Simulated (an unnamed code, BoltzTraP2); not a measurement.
**How the level of theory moves the band edges of HfO2**

Aim: how much do the gap and the masses of HfO2 depend on the level of theory, and what does each level cost?

Calculated with the unnamed code; DFT PBEsol, scalar-relativistic, plane waves, PAW, in the first sound run; inputs show where later runs differ.

### Step 1. Starting point

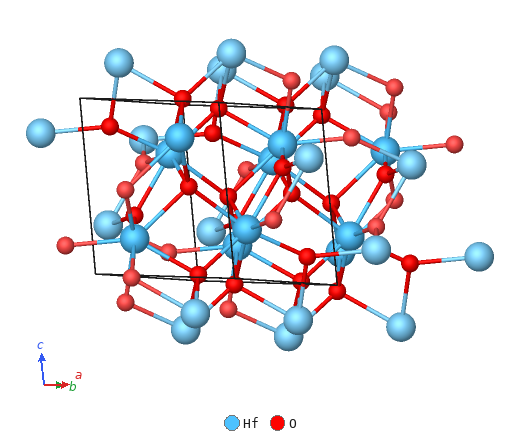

The cell as given, from a free direction (hafnium blue, oxygen red). 1×2×1 cells are drawn. Some periodic images of atoms are drawn too.

Coordinates:

```cif
data_structure
_symmetry_space_group_name_H-M 'P2_1/c'
_symmetry_Int_Tables_number 14
_cell_length_a 5.1180
_cell_length_b 5.1857
_cell_length_c 5.2841
_cell_angle_alpha 90.000
_cell_angle_beta 99.352
_cell_angle_gamma 90.000
_cell_volume 138.38
loop_
_atom_site_label
_atom_site_type_symbol
_atom_site_symmetry_multiplicity
_atom_site_Wyckoff_symbol
_atom_site_fract_x
_atom_site_fract_y
_atom_site_fract_z
_atom_site_occupancy
Hf1 Hf 4 e 0.27550 0.03970 0.20800 1
O1 O 4 e 0.44870 0.75810 0.48010 1
O2 O 4 e 0.07420 0.33160 0.34670 1
```

### Step 2. The cell as tabulated

The cell keeps its given size, so that the results do not carry the functional's error in volume. The ions relax in it.

File input.yaml:

```yaml
crystal:
  lattice:
    - [5.118, 0.0, 0.0]
    - [0.0, 5.1857, 0.0]
    - [-0.858663, 0.0, 5.213867]
  atoms:
    - { symbol: Hf, position: [0.2755, 0.0397, 0.208] }
    - { symbol: Hf, position: [0.7245, 0.5397, 0.292] }
    - { symbol: Hf, position: [0.7245, 0.9603, 0.792] }
    - { symbol: Hf, position: [0.2755, 0.4603, 0.708] }
    - { symbol: O, position: [0.4487, 0.7581, 0.4801] }
    - { symbol: O, position: [0.5513, 0.2581, 0.0199] }
    - { symbol: O, position: [0.5513, 0.2419, 0.5199] }
    - { symbol: O, position: [0.4487, 0.7419, 0.9801] }
    - { symbol: O, position: [0.0742, 0.3316, 0.3467] }
    - { symbol: O, position: [0.9258, 0.8316, 0.1533] }
    - { symbol: O, position: [0.9258, 0.6684, 0.6533] }
    - { symbol: O, position: [0.0742, 0.1684, 0.8467] }
kpoints:
  mp_grid: { grid: [6, 6, 6] }
hamiltonian:
  xc: pbesol
scf:
  occupations: { method: gaussian, width: 0.02 }
output:
  forces: true
  stress: true
  eigenvalues: true
  populations: true
  write_density: true
  write_potential: true
  elf: true
  volumetric_format: npy
relax:
  adjacent_minimum: "off"
  f_tol: 0.001
  max_steps: 60
```

Started as:

```console
dft run input.yaml --threads 4 --pin off --max-ram 16384MiB --backend cpu --events-out ev --progress --plain --runs-dir out
```

Numbers of over 12 decimals in the logs are rounded to 6 here.

Log:

```text
Engine: dft, aarch64-unknown-linux-gnu
Pseudopotentials: kind: paw
Pseudopotential: Hf, paw, valence charge 26, recommended cutoff 420 eV (normal), Hf.paw
Pseudopotential: O, paw, valence charge 6, recommended cutoff 420 eV (normal), O.paw
Functional definition: PBEsol
  exchange = pbesol_x
  correlation = pbesol_c
Crystal: 12 atoms, lattice volume = 138.378 Å³
[...]
- { symbol: O, position: [0.070021, 0.165472, 0.843741] }
--- Löwdin populations: 12 sites ---
  site symbol       q [e]
     0     Hf     24.6193
     1     Hf     24.6193
     2     Hf     24.6193
     3     Hf     24.6193
     4      O      6.6624
     5      O      6.6624
     6      O      6.6624
     7      O      6.6624
     8      O      6.6209
     9      O      6.6209
    10      O      6.6209
    11      O      6.6209
  spilling = 0.002563 (of n_electrons = 152.000000)
[key lines of the parts left out:]
SCF converged after 5 iterations
Free energy (F): -66901.142593 eV
Fermi energy:    15.991533 eV
P = ⅓ Tr σ = -1.9274 GPa (-19.274 kbar)
```

It took 2.1 min on 4 threads of Arm Neoverse V2, shared host; peak memory 1.1 GiB.

Step by step:

```csv
step,energy less that of the first step (eV),largest force component (eV/Å)
1,0.0000,0.3921
2,-0.0123,0.2249
3,-0.0267,0.0625
4,-0.0279,0.0293
5,-0.0285,0.0022
6,-0.0285,0.0003
```

The run keeps the 4 symmetry operations that it works with, so distortions that break them were not tested.

The atoms that moved most (Å):

```
atom      dx      dy      dz  length
 O12  -0.019  -0.015  -0.015   0.029
 O11   0.019  -0.015   0.015   0.029
  O9  -0.019   0.015  -0.015   0.029
 O10   0.019   0.015   0.015   0.029
 Hf4   0.005  -0.016   0.002   0.017
 Hf2  -0.005   0.016  -0.002   0.017
 Hf3  -0.005  -0.016  -0.002   0.017
 Hf1   0.005   0.016   0.002   0.017
```

Numbers from this step:

```yaml
free_energy: -66901.1426 eV
pressure: -1.927 GPa
energy_per_atom: -5575.0952 eV
volume_per_atom: 11.53 Å³/atom
vbm_k: 0, 0, 0
cbm_k: -0.5, 0, 0
gap_on_the_ground_state_mesh: 3.976 eV
direct_gap_on_the_ground_state_mesh: 4.071 eV
```

The relaxation ends 2.4 meV an atom lower, with a largest force component of 3.2e-4 eV/Å.

### Step 3. Curvature at the band edges

Central differences along 13 directions give the curvature at each extremum. Two step lengths are used, which the caption names.

File input.yaml:

```yaml
crystal:
  lattice:
    - [5.118, 0.0, 0.0]
    - [0.0, 5.1857, 0.0]
    - [-0.858663, 0.0, 5.213867]
  atoms:
    - { symbol: Hf, position: [0.2765306997, 0.0427986098, 0.2083128589] }
    - { symbol: Hf, position: [0.7234693003, 0.5427986098, 0.2916871411] }
    - { symbol: Hf, position: [0.7234693003, 0.9572013902, 0.7916871411] }
    - { symbol: Hf, position: [0.2765306997, 0.4572013902, 0.7083128589] }
    - { symbol: O, position: [0.4484881682, 0.7579465589, 0.4789457083] }
    - { symbol: O, position: [0.5515118318, 0.2579465589, 0.0210542917] }
    - { symbol: O, position: [0.5515118318, 0.2420534411, 0.5210542917] }
    - { symbol: O, position: [0.4484881682, 0.7420534411, 0.9789457083] }
    - { symbol: O, position: [0.0700213177, 0.3345281569, 0.3437405254] }
    - { symbol: O, position: [0.9299786823, 0.8345281569, 0.1562594746] }
    - { symbol: O, position: [0.9299786823, 0.6654718431, 0.6562594746] }
    - { symbol: O, position: [0.0700213177, 0.1654718431, 0.8437405254] }
kpoints:
  mp_grid: { grid: [6, 6, 6] }
hamiltonian:
  xc: pbesol
scf:
  occupations: { method: gaussian, width: 0.01 }
  n_extra_bands: 18
output:
  eigenvalues: true
  eigenstates:
    kpoints:
      - [-0.5, 0.0, 0.0]
      - [-0.49348356, 0.0, -0.001093284]
      - [-0.5, 0.006602638, 0.0]
      - [-0.5, 0.0, 0.006638502]
      - [-0.495392181, 0.00466877, -0.000773068]
      - [-0.495392181, -0.00466877, -0.000773068]
      - [-0.495392181, 0.0, 0.003921061]
      - [-0.495392181, 0.0, -0.005467198]
      [... 151 more points cut here ...]
checkpoint:
  read: start.run
  write: ck
  compress: false
  write_wavefunctions: false
  write_every: 100000
```

Log:

```text
Warning: checkpoint.read: basis.xc_grid differs: saved 2, current 1 (points along each axis for each point of the dense box; where the key is left out runs that use forces, runs that use the stress, dielectric runs by a finite field, finite-displacement phonons, runs of phonons.displacement_patterns under a GGA or a meta-GGA, phonons by method: dfpt, dielectric runs by the response, runs on support functions, runs on [...]
[...]
--- Band table (eV; the first three rows and the last of 80) ---
  k-point 0: bands = [... 72 lower, 13.4602, 13.4836, 13.7979, 14.0037, 18.4322, 19.0207, 19.1369, 19.4757, ... 14 higher]
  k-point 1: bands = [... 72 lower, 13.2603, 13.4481, 13.6952, 13.9113, 18.4816, 18.9579, 19.0189, 19.5778, ... 14 higher]
  k-point 2: bands = [... 72 lower, 13.2304, 13.3943, 13.4726, 13.6672, 18.5773, 18.8000, 19.0631, 19.3588, ... 14 higher]
  k-point 79: bands = [... 72 lower, 12.9245, 12.9245, 13.2609, 13.2609, 18.4923, 18.4923, 19.1961, 19.1961, ... 14 higher]
[key lines of the parts left out:]
SCF converged after 3 iterations
Free energy (F): -66901.142649 eV
Fermi energy:    15.991542 eV
```

It took 41 s on 4 threads; peak memory 1.2 GiB.

Numbers from this step:

```yaml
gap: 3.976 eV
least_direct_gap_at_the_extrema: 4.071 eV
```

Principal masses from central differences at 0.008 and 0.03 1/Å; none where several bands meet, where no mass tensor could be fitted or where the gap at the point is too small for a parabola. Band extrema:

```
      band  point    k1  k2  k3  valleys in the zone  degeneracy  E - E_VBM (eV)  direct gap there (eV)  m1 (m_e)  m2 (m_e)  m3 (m_e)  DOS mass of one valley (m_e)  conductivity mass (m_e)  non-parabolicity (1/eV)
conduction      Y  -0.5   0   0                    1           1           3.976                  4.071     0.974      1.02      3.75                          1.55                     1.32                        -
conduction      Γ     0   0   0                    1           1           4.428                  4.428     0.601     0.913      2.72                          1.14                    0.959                        -
   valence      Γ     0   0   0                    1           1               0                  4.428      1.87      2.07      6.93                             3                     2.58                        -
```

The refined gap is 3.976 eV, within a few meV of the value on the ground-state mesh. Spin–orbit coupling is left out, and with these heavy atoms it can move the edges and change the masses.

### Step 4. Self-consistent run, PBE with spin–orbit coupling

This step: DFT PBE, spin-orbit coupling, plane waves, PAW (unnamed code).

input.yaml, the sections that differ from step 3:

```yaml
hamiltonian:
  xc: pbe
  pseudopotentials: { kind: paw_fr }
scf:
  occupations: { method: gaussian, width: 0.01 }
output:
  forces: true
  stress: true
  eigenvalues: true
  populations: true
magnetization:
  noncollinear: true
  spin_orbit: true
# crystal, kpoints: as in step 3
# checkpoint: removed
```

Log:

```text
[...]
non-collinear run that drives no moment, with spin-orbit: no starting moment large enough to seed its density (crystal.atoms[].spin), no starting occupations that ask for one, no magnetisation constraint and no magnetic field, so the semilocal B_xc is pinned to zero
Crystal: 12 atoms, lattice volume = 138.378 Å³
[...]
--- Löwdin populations: 12 sites ---
  site symbol       q [e]
     0     Hf     24.5778
     1     Hf     24.5778
     2     Hf     24.5778
     3     Hf     24.5778
     4      O      6.6841
     5      O      6.6841
     6      O      6.6841
     7      O      6.6841
     8      O      6.6429
     9      O      6.6429
    10      O      6.6429
    11      O      6.6429
  spilling = 0.002505 (of n_electrons = 152.000000)
[key lines of the parts left out:]
SCF converged after 11 iterations
Magnetization: |M| = 0.0000 μB,  M = (+0.0000, +0.0000, +0.0000) μB
Free energy (F): -67521.133217 eV
Fermi energy:    16.198672 eV
P = ⅓ Tr σ = 5.2706 GPa (52.706 kbar)
```

The job ended after 3.5 min (4 threads; peak memory 3.5 GiB; 14 min of CPU time).

Numbers from this step:

| Item | Value |
| --- | --- |
| free energy | -67521.1332 eV |
| pressure | 5.271 GPa |
| energy per atom | -5626.7611 eV |
| gap on the ground-state mesh | 4.080 eV |
| direct gap on the ground-state mesh | 4.172 eV |

Between step 3 and this run (PBE spin-orbit and other band count) the value for the gap on the ground-state mesh moves from 3.98 eV to 4.08 eV.

### Step 5. Effective masses, PBE with spin–orbit coupling

Edit input.yaml of step 4 so:

```diff
@@ -25,7 +25,16 @@
   occupations: { method: gaussian, width: 0.01 }
+  n_extra_bands: 36
 output:
-  forces: true
-  stress: true
   eigenvalues: true
-  populations: true
+  eigenstates:
+    kpoints:
+      - [-0.5, 0.0, 0.0]
+      - [-0.49348356, 0.0, -0.001093284]
+      - [-0.5, 0.006602638, 0.0]
+      - [-0.5, 0.0, 0.006638502]
+      - [-0.495392181, 0.00466877, -0.000773068]
+      - [-0.495392181, -0.00466877, -0.000773068]
+      - [-0.495392181, 0.0, 0.003921061]
+      - [-0.495392181, 0.0, -0.005467198]
+      [... 151 more points cut here ...]
 magnetization:
@@ -33 +42,7 @@
   spin_orbit: true
+checkpoint:
+  read: start.run
+  write: ck
+  compress: false
+  write_wavefunctions: false
+  write_every: 100000
```

Log:

```text
[...]
Crystal: 12 atoms, lattice volume = 138.378 Å³
Basis set: ecut = 420 eV, 2699 PW (Γ)
Bands: 188, of which v1, the nominal top of the filled ones, is band 152 counted from 1 (151 counted from 0)
Symmetry: 4 space group operations + 4 with time reversal
[...]
k-points: 80 of 216
[...]
k-point 0: bands = [... 148 lower, 13.9653, 13.9653, 14.1586, 14.1586, 18.6938, 18.6938, 19.2619, 19.2619, ... 32 higher]
  k-point 1: bands = [... 148 lower, 13.8644, 13.8644, 14.0688, 14.0688, 18.7366, 18.7366, 19.1837, 19.1837, ... 32 higher]
  k-point 2: bands = [... 148 lower, 13.6503, 13.6503, 13.8297, 13.8297, 18.8202, 18.8202, 19.0316, 19.0316, ... 32 higher]
  k-point 79: bands = [... 148 lower, 13.4016, 13.4016, 13.4797, 13.4797, 18.7205, 18.7205, 18.7554, 18.7554, ... 32 higher]
[key lines of the parts left out:]
SCF converged after 2 iterations
Magnetization: |M| = 0.0000 μB,  M = (+0.0000, +0.0000, +0.0000) μB
Free energy (F): -67521.133310 eV
Fermi energy:    16.198685 eV
```

Wall time 10 min (4 threads); peak memory 4.3 GiB; 42 min of CPU time.

Numbers from this step:

```yaml
free_energy: -67521.1333 eV
gap: 4.080 eV
valence_splittings: 0.1933, 0.5113 eV below the top, at the valence-band maximum
least_direct_gap_at_the_extrema: 4.172 eV
```

Principal masses from central differences at 0.008 and 0.03 1/Å; none where several bands meet, where no mass tensor could be fitted or where the gap at the point is too small for a parabola. Band extrema:

```csv
band,point,k1,k2,k3,valleys in the zone,degeneracy,E - E_VBM (eV),direct gap there (eV),m1 (m_e),m2 (m_e),m3 (m_e),DOS mass of one valley (m_e),conductivity mass (m_e),non-parabolicity (1/eV)
conduction,Y,-0.5,0,0,1,2,4.08,4.172,1.02,1.03,4.16,1.63,1.37,-
conduction,Γ,0,0,0,1,2,4.535,4.535,0.632,0.972,3.12,1.24,1.02,-
valence,Γ,0,0,0,1,2,0,4.535,1.92,2.18,7.35,3.13,2.69,-
```

The gap goes from 3.98 eV at the first level to 4.08 eV.

### Step 6. Self-consistent run, BLYP

This step: DFT BLYP, scalar-relativistic, plane waves, PAW (unnamed code).

input.yaml, the sections that differ from step 5:

```yaml
hamiltonian:
  xc: blyp
scf:
  occupations: { method: gaussian, width: 0.01 }
output:
  forces: true
  stress: true
  eigenvalues: true
  populations: true
  write_density: true
  write_potential: true
  elf: true
  volumetric_format: npy
# crystal, kpoints: as in step 5
# magnetization: removed
# checkpoint: removed
```

Log:

```text
[...]
Crystal: 12 atoms, lattice volume = 138.378 Å³
Basis set: ecut = 420 eV, 2699 PW (Γ), exchange–correlation on 72×72×72 points (8 copies of the dense FFT grid, shifted against one another)
Bands: 92, of which v1, the nominal top of the filled ones, is band 76 counted from 1 (75 counted from 0)
Symmetry: 4 space group operations
[...]
k-points: 80 of 216
[...]
--- Löwdin populations: 12 sites ---
  site symbol       q [e]
     0     Hf     24.5573
     1     Hf     24.5573
     2     Hf     24.5573
     3     Hf     24.5573
     4      O      6.6984
     5      O      6.6984
     6      O      6.6984
     7      O      6.6984
     8      O      6.6560
     9      O      6.6560
    10      O      6.6560
    11      O      6.6560
  spilling = 0.002325 (of n_electrons = 152.000000)
[key lines of the parts left out:]
SCF converged after 8 iterations
Free energy (F): -67558.195614 eV
Fermi energy:    16.553748 eV
P = ⅓ Tr σ = 11.7295 GPa (117.295 kbar)
```

It took 21 s on 4 threads; peak memory 1 GiB.

This step gave:

| Item | Value |
| --- | --- |
| free energy | -67558.1956 eV |
| pressure | 11.73 GPa |
| energy per atom | -5629.8496 eV |
| gap on the ground-state mesh | 4.123 eV |
| direct gap on the ground-state mesh | 4.212 eV |

For the gap on the ground-state mesh, step 3 gave 3.98 eV; this run, with BLYP and other band count, gives 4.12 eV.

### Step 7. Curvature at the band edges, BLYP

Against step 3, at the same geometry, the functional changes.

Edit input.yaml of step 6 so:

```diff
@@ -24,10 +24,21 @@
   occupations: { method: gaussian, width: 0.01 }
+  n_extra_bands: 18
 output:
-  forces: true
-  stress: true
   eigenvalues: true
-  populations: true
-  write_density: true
-  write_potential: true
-  elf: true
-  volumetric_format: npy
+  eigenstates:
+    kpoints:
+      - [-0.5, 0.0, 0.0]
+      - [-0.49348356, 0.0, -0.001093284]
+      - [-0.5, 0.006602638, 0.0]
+      - [-0.5, 0.0, 0.006638502]
+      - [-0.495392181, 0.00466877, -0.000773068]
+      - [-0.495392181, -0.00466877, -0.000773068]
+      - [-0.495392181, 0.0, 0.003921061]
+      - [-0.495392181, 0.0, -0.005467198]
+      [... 151 more points cut here ...]
+checkpoint:
+  read: start.run
+  write: ck
+  compress: false
+  write_wavefunctions: false
+  write_every: 100000
```

Total energies of two functionals don't compare.

Log:

```text
[...]
Crystal: 12 atoms, lattice volume = 138.378 Å³
Basis set: ecut = 420 eV, 2699 PW (Γ), exchange–correlation on 72×72×72 points (8 copies of the dense FFT grid, shifted against one another)
Bands: 94, of which v1, the nominal top of the filled ones, is band 76 counted from 1 (75 counted from 0)
Symmetry: 4 space group operations
[...]
k-points: 80 of 216
[...]
--- Band table (eV; the first three rows and the last of 80) ---
  k-point 0: bands = [... 72 lower, 13.9470, 13.9717, 14.2795, 14.4921, 19.0539, 19.5956, 19.7086, 20.0486, ... 14 higher]
  k-point 1: bands = [... 72 lower, 13.7581, 13.9373, 14.1809, 14.4031, 19.0923, 19.5360, 19.5920, 20.1342, ... 14 higher]
  k-point 2: bands = [... 72 lower, 13.7324, 13.8918, 13.9667, 14.1657, 19.1710, 19.3790, 19.6335, 19.9208, ... 14 higher]
  k-point 79: bands = [... 72 lower, 13.4339, 13.4339, 13.7678, 13.7678, 19.1070, 19.1070, 19.8074, 19.8074, ... 14 higher]
[key lines of the parts left out:]
SCF converged after 3 iterations
Free energy (F): -67558.195614 eV
Fermi energy:    16.553746 eV
```

Elapsed: 37 s, on 4 threads; peak memory 1.2 GiB.

Numbers from this step:

| Property | Result |
| --- | --- |
| gap | 4.123 eV |
| least direct gap at the extrema | 4.212 eV |

Principal masses from central differences at 0.008 and 0.03 1/Å; none where several bands meet, where no mass tensor could be fitted or where the gap at the point is too small for a parabola. Band extrema:

```csv
band,point,k1,k2,k3,valleys in the zone,degeneracy,E - E_VBM (eV),direct gap there (eV),m1 (m_e),m2 (m_e),m3 (m_e),DOS mass of one valley (m_e),conductivity mass (m_e),non-parabolicity (1/eV)
conduction,Y,-0.5,0,0,1,1,4.123,4.212,1.02,1.04,4.42,1.68,1.39,-
conduction,Γ,0,0,0,1,1,4.562,4.562,0.658,1.02,3.51,1.33,1.08,-
valence,Γ,0,0,0,1,1,0,4.562,1.83,2.11,7.04,3,2.58,-
```

The gap goes from 3.98 eV at the first level to 4.12 eV.

### Step 8. Ground state, r2SCAN

The same cell under r2SCAN, with the cutoff that its files recommend.

This step: DFT r2SCAN, scalar-relativistic, plane waves, PAW (unnamed code).

input.yaml, the sections that differ from step 7:

```yaml
hamiltonian:
  xc: r2scan
scf:
  occupations: { method: gaussian, width: 0.01 }
output:
  forces: true
  stress: true
  eigenvalues: true
  populations: true
# crystal, kpoints: as in step 7
# checkpoint: removed
```

Log:

```text
[...]
Crystal: 12 atoms, lattice volume = 138.378 Å³
Basis set: ecut = 500 eV, 3541 PW (Γ), exchange–correlation on 160×160×160 points (64 copies of the dense FFT grid, shifted against one another)
Bands: 92, of which v1, the nominal top of the filled ones, is band 76 counted from 1 (75 counted from 0)
Symmetry: 4 space group operations
[...]
k-points: 80 of 216
[...]
--- Löwdin populations: 12 sites ---
  site symbol       q [e]
     0     Hf     24.4906
     1     Hf     24.4906
     2     Hf     24.4906
     3     Hf     24.4906
     4      O      6.7268
     5      O      6.7268
     6      O      6.7268
     7      O      6.7268
     8      O      6.6842
     9      O      6.6842
    10      O      6.6842
    11      O      6.6842
  spilling = 0.002591 (of n_electrons = 152.000000)
[key lines of the parts left out:]
SCF converged after 8 iterations
Free energy (F): -67505.734708 eV
Fermi energy:    16.068666 eV
P = ⅓ Tr σ = 0.0031 GPa (0.031 kbar)
```

Run time: 39 s. Hardware: 4 threads; peak memory 1.4 GiB.

Numbers from this step:

| Item | Value |
| --- | --- |
| free energy | -67505.7347 eV |
| pressure | 0.003091 GPa |
| energy per atom | -5625.4779 eV |
| gap on the ground-state mesh | 4.590 eV |
| direct gap on the ground-state mesh | 4.679 eV |

For the gap on the ground-state mesh, step 6 gave 4.12 eV; this run, with r2SCAN and cutoff 500 eV, gives 4.59 eV.

[end of part 1 of 2]

[Launcher and loader lines and one remark on files are left out of these logs.]

[Logs are printed without paths, hosts, clocks, repeated set-up lines and the standing remarks that a program may print on its own settings, such as how far it seeks lower states.]

[Hosts, paths, dates, database ids (printed as entryN), source tags and the programs' standing remarks are cut or masked in the printed files.]
